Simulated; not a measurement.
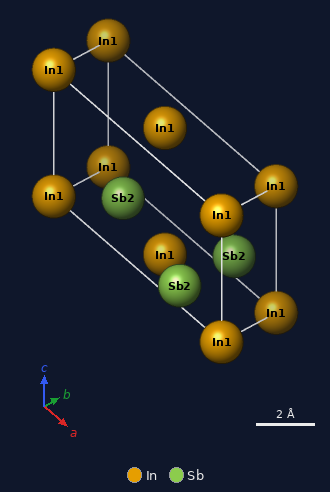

**Figure 1.** The input geometry of the first run (spheres-only view of the cell 2 times as large as that of the calculation, set on its symmetry axes, seen slightly off an axis; atoms are numbered from 1 in the order of the input). An atom can appear more than once, as a periodic image.

**What a change does: single-point calculation on InSb**

System: InSb (Cm, 2 atoms in the cell).
Method of the first run: DFT PBEsol, scalar-relativistic, plane waves, PAW, no spin polarisation.

The structure derives from an entry of the Crystallography Open Database. Text and figures count atoms from 1; the logs count them from 0 in places.

The input, the first run:
```yaml
crystal:
  lattice:
    - [0.0, 3.2391, 3.2391]
    - [3.2391, 0.0, 3.2391]
    - [3.2391, 3.2391, 0.0]
  atoms:
    - { symbol: In, position: [0.0, 0.0, 0.0] }
    - { symbol: Sb, position: [0.75, 0.6573816801, 0.75] }
basis:
  ecutwfc: 420
kpoints:
  mp_grid: { grid: [12, 12, 12] }
hamiltonian:
  xc: pbesol
scf:
  occupations: { method: gaussian, width: 0.15 }
output:
  forces: true
  stress: true
  eigenvalues: true
```

Launched with:
```bash
dft run input.yaml --threads 1 --pin off --max-ram 2560MiB --backend cpu --events-out ev --progress --plain --runs-dir out
```

Hardware: 1 thread of Arm Neoverse V2, 24 GiB of memory available, shared host.

Output, shortened to warnings, some set-up lines, iterations and results (the first run):
```
Basis set: ecut = 420 eV, 1363 PW (Γ), exchange–correlation on 64×64×64 points (8 copies of the dense FFT grid, shifted against one another)
Symmetry: 2 space group operations
k-points: 476 of 1728 (time reversal used)
Initial density: superposition of atomic densities (neutral atoms: chi_scale 0, normalization atom), corrected by the library's trained network
[...]
SCF iter   1: F=—  HF=-11933.004267 eV  |F-HF|=—  |Δ(HF+E_count)|=         —  Δρ=3.61e-3  dr2=1.08e-2  ethr=1.77e-3  ⟨swp⟩=5.7  Hψ=45841  notcnv=0
SCF iter   2: F=—  HF=-11933.001425 eV  |F-HF|=—  |Δ(HF+E_count)|=   2.84e-3  Δρ=2.01e-3  dr2=4.76e-3  ethr=3.87e-5  ⟨swp⟩=1.1  Hψ=12605  notcnv=0
SCF iter   3: F=—  HF=-11933.000451 eV  |F-HF|=—  |Δ(HF+E_count)|=   9.75e-4  Δρ=5.47e-4  dr2=3.54e-4  ethr=1.70e-5  ⟨swp⟩=3.0  Hψ=15251  notcnv=0
SCF iter   4: F=—  HF=-11933.000520 eV  |F-HF|=—  |Δ(HF+E_count)|=   6.89e-5  Δρ=2.97e-4  dr2=1.49e-4  ethr=1.27e-6  ⟨swp⟩=2.0  Hψ=15114  notcnv=0
SCF iter   5: F=—  HF=-11933.000561 eV  |F-HF|=—  |Δ(HF+E_count)|=   4.16e-5  Δρ=1.12e-4  dr2=2.06e-5  ethr=5.31e-7  ⟨swp⟩=2.0  Hψ=10477  notcnv=0
SCF iter   6: F=—  HF=-11933.000583 eV  |F-HF|=—  |Δ(HF+E_count)|=   2.19e-5  Δρ=3.81e-5  dr2=1.30e-6  ethr=7.35e-8  ⟨swp⟩=2.0  Hψ=10486  notcnv=0
SCF iter   7: F=-11933.000584 eV  HF=-11933.000584 eV  |F-HF|=7.77e-8  |Δ(HF+E_count)|=   8.59e-7  Δρ=6.89e-6  dr2=5.14e-8  ethr=3.57e-10  ⟨swp⟩=4.7  Hψ=43620  notcnv=0
SCF 1 converged in 7 iterations: F = -11933.000584 eV  dr2 = 5.14e-8
SCF converged after 7 iterations
Free energy (F): -11933.000584 eV
Harris-Foulkes:  -11933.000584 eV  (|F-HF|=7.77e-8)
Internal energy: -11932.999282 eV  (E = F + TS)
E sigma→0 (E₀):  -11932.999933 eV
Entropy (-TS):   -0.001302 eV (-0.651 meV/atom)
Fermi energy:    7.583976 eV
--- Per-component energies (eV) ---
  E_band       = -266.733108
  E_kinetic    = 452.319665
  E_local      = -3230.795635  (includes V_loc(G=0)·N_el)
  E_nonlocal   = 733.177697
  E_hartree    = 1386.981551
  E_xc         = -351.261847
  E_vxc        = -196.907608  (∫ρ·V_xc dr)
  E_paw        = -8584.491402  (= ΣΔE_a)
  E_vpaw       = -798.491495  (= ΣTr[D̂ρ^β])
  E_aug_tail   = 0.000023  (compensation charges beyond the density's cutoff)
  E_ewald      = -2339.497095
  E_core_change = 0.567760  (= ΣΔE_core)
  E_smearing   = -0.001302  (= −TS)
  E_closure    = -0.000000  (closes the sum)
  Σ components = -11933.000584   (vs F -11933.000584, Δ=0.00e0)
--- Forces (eV/Å), atoms counted from 1 ---
  atom   1  In    -2.25020978     1.75046494    -2.25020978
  atom   2  Sb     2.25020169    -1.75046970     2.25020169
  max |Σ_I F_I| component: 8.09e-6 eV/Å
--- Stress (GPa, compression-positive) ---
        3.079214      -6.445682       3.550319
       -6.445682       5.675425      -6.445682
        3.550319      -6.445682       3.079214
  P = ⅓ Tr σ = 3.9446 GPa (39.446 kbar)
```

The second run used a changed input.

The two runs side by side:

```tsv
quantity	the first run	the second run
outcome	converged	converged
free energy per atom (eV)	−5966.5003	−5966.6730
energy per atom, smearing taken to zero (eV)	−5966.5000	−5966.6728
gap on the mesh (eV)	0.00	0.00
pressure (GPa)	3.94	2.29
largest force (eV/Å)	3.632	1.945
SCF iterations	7	7
irreducible k-points	476	280
plane waves at Γ	1363	1363
wall time (shared host)	48 s	29 s
```

Which change of the input explains these differences?

The change (lines with − go, lines with + come):
```diff
-    - { symbol: Sb, position: [0.75, 0.6573816801, 0.75] }
+    - { symbol: Sb, position: [0.79630916, 0.70369084, 0.70369084] }
```

With the same functional and potentials, the second run lies 172.7 meV per atom lower. The pressure goes from 3.94 to 2.29 GPa. The largest force goes from 3.632 to 1.945 eV/Å. The number of SCF iterations is the same. The irreducible k-points go from 476 to 280. On the same kind of shared host the second run took about 0.61 times as long.

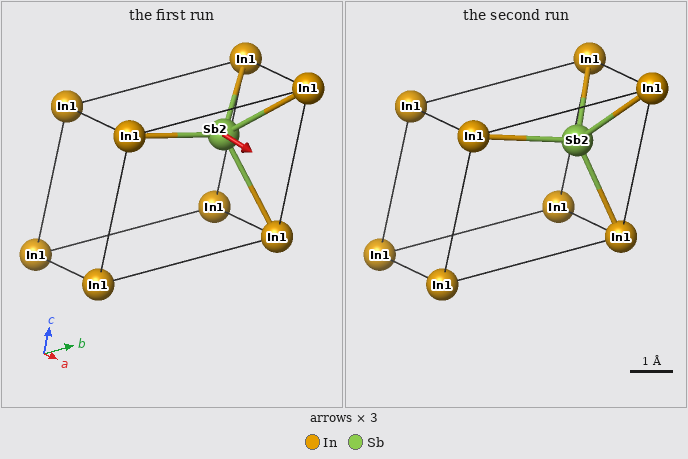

**Figure 2.** The two input geometries at one scale (ball-and-stick view of the cell of the calculation, seen slightly off an axis). The red arrows on the first give the shifts of the atoms relative to the cell, magnified 3 times. The largest move is that of Sb2, 0.30 Å. In stays in place. The cell stays as it was. Among the contacts that change: In1–Sb2 2.837 → 2.643 Å.

Output, shortened to warnings, some set-up lines, iterations and results (the second run):
```
Basis set: ecut = 420 eV, 1363 PW (Γ), exchange–correlation on 64×64×64 points (8 copies of the dense FFT grid, shifted against one another)
Symmetry: 4 space group operations
k-points: 280 of 1728 (time reversal used)
Initial density: superposition of atomic densities (neutral atoms: chi_scale 0, normalization atom), corrected by the library's trained network
[...]
SCF iter   1: F=—  HF=-11933.350445 eV  |F-HF|=—  |Δ(HF+E_count)|=         —  Δρ=3.60e-3  dr2=1.16e-2  ethr=1.77e-3  ⟨swp⟩=5.6  Hψ=26471  notcnv=0
SCF iter   2: F=—  HF=-11933.346952 eV  |F-HF|=—  |Δ(HF+E_count)|=   3.49e-3  Δρ=2.11e-3  dr2=5.33e-3  ethr=4.14e-5  ⟨swp⟩=1.4  Hψ=7557  notcnv=0
SCF iter   3: F=—  HF=-11933.345891 eV  |F-HF|=—  |Δ(HF+E_count)|=   1.06e-3  Δρ=6.62e-4  dr2=3.79e-4  ethr=1.90e-5  ⟨swp⟩=3.0  Hψ=8968  notcnv=0
SCF iter   4: F=—  HF=-11933.346029 eV  |F-HF|=—  |Δ(HF+E_count)|=   1.38e-4  Δρ=4.05e-4  dr2=2.04e-4  ethr=1.35e-6  ⟨swp⟩=2.0  Hψ=8962  notcnv=0
SCF iter   5: F=—  HF=-11933.346035 eV  |F-HF|=—  |Δ(HF+E_count)|=   6.13e-6  Δρ=1.19e-4  dr2=2.15e-5  ethr=7.30e-7  ⟨swp⟩=2.0  Hψ=8963  notcnv=0
SCF iter   6: F=—  HF=-11933.346057 eV  |F-HF|=—  |Δ(HF+E_count)|=   2.16e-5  Δρ=5.69e-5  dr2=2.16e-6  ethr=7.69e-8  ⟨swp⟩=2.0  Hψ=6193  notcnv=0
SCF iter   7: F=-11933.346058 eV  HF=-11933.346058 eV  |F-HF|=8.95e-8  |Δ(HF+E_count)|=   7.50e-7  Δρ=1.20e-5  dr2=8.78e-8  ethr=3.57e-10  ⟨swp⟩=5.0  Hψ=27801  notcnv=0
SCF 1 converged in 7 iterations: F = -11933.346058 eV  dr2 = 8.78e-8
SCF converged after 7 iterations
Free energy (F): -11933.346058 eV
Harris-Foulkes:  -11933.346058 eV  (|F-HF|=8.95e-8)
Internal energy: -11933.345032 eV  (E = F + TS)
E sigma→0 (E₀):  -11933.345545 eV
Entropy (-TS):   -0.001026 eV (-0.513 meV/atom)
Fermi energy:    7.530117 eV
--- Per-component energies (eV) ---
  E_band       = -265.179831
  E_kinetic    = 451.883121
  E_local      = -3216.317727  (includes V_loc(G=0)·N_el)
  E_nonlocal   = 733.098710
  E_hartree    = 1380.773421
  E_xc         = -351.049988
  E_vxc        = -196.655888  (∫ρ·V_xc dr)
  E_paw        = -8584.638152  (= ΣΔE_a)
  E_vpaw       = -798.746389  (= ΣTr[D̂ρ^β])
  E_aug_tail   = 0.000023  (compensation charges beyond the density's cutoff)
  E_ewald      = -2347.662200
  E_core_change = 0.567760  (= ΣΔE_core)
  E_smearing   = -0.001026  (= −TS)
  E_closure    = 0.000000  (closes the sum)
  Σ components = -11933.346058   (vs F -11933.346058, Δ=0.00e0)
--- Forces (eV/Å), atoms counted from 1 ---
  atom   1  In    -1.94496534     0.00000000     0.00000000
  atom   2  Sb     1.94498013    -0.00000000     0.00000000
  max |Σ_I F_I| component: 1.48e-5 eV/Å
--- Stress (GPa, compression-positive) ---
        0.972525       0.000000      -0.000000
        0.000000       2.950289      -5.721281
       -0.000000      -5.721281       2.950289
  P = ⅓ Tr σ = 2.2910 GPa (22.910 kbar)
```
